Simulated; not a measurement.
# Ba₃CaTa₂O₉: crystal structure

Ba₃CaTa₂O₉ in the trigonal space group P3̄m1, with a = 5.874 Å and c = 7.261 Å. The picture shows the structure after relaxing cell and atoms with PBEsol.

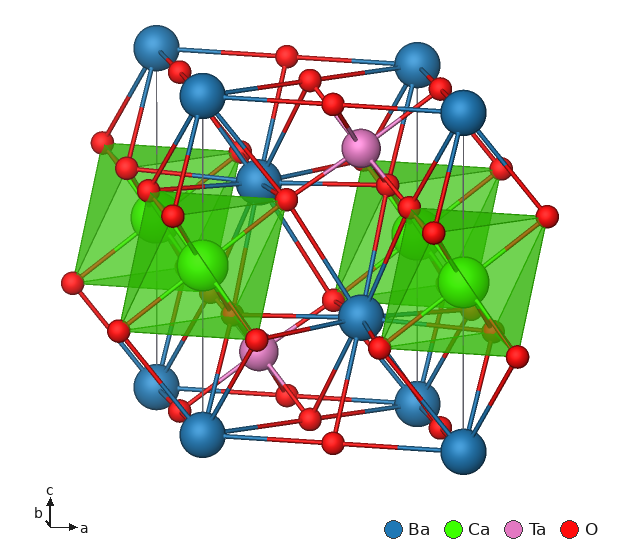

The Ca atoms sit inside the shaded polyhedra. Thin lines mark the conventional cell. Atoms beyond the cell are drawn where they complete the neighbours of those inside.

Around each Ba lie twelve O, at the corners of a cuboctahedron, 2.90–3.03 Å away. Around each Ca lie six O, at the corners of an octahedron, 2.25 Å away. Around each Ta lie six O, at the corners of a distorted octahedron, three at 1.91 Å and three at 2.09 Å. The BaO₁₂ cuboctahedra share faces and corners with one another. No two CaO₆ octahedra have an atom in common. Taken together, the bonds run through the whole crystal in three dimensions.

With 1 formula unit in a cell of 217.0 Å³ the density is 7.33 g/cm³. The run says nothing on whether this crystal structure is the stable one.

Measured cost: 3.2 min on 1 thread of Arm Neoverse V1, shared host (cell relaxation, PBEsol, Ba3CaTa2O9, 15 atoms, k-mesh 5×5×4, cutoff 420 eV).
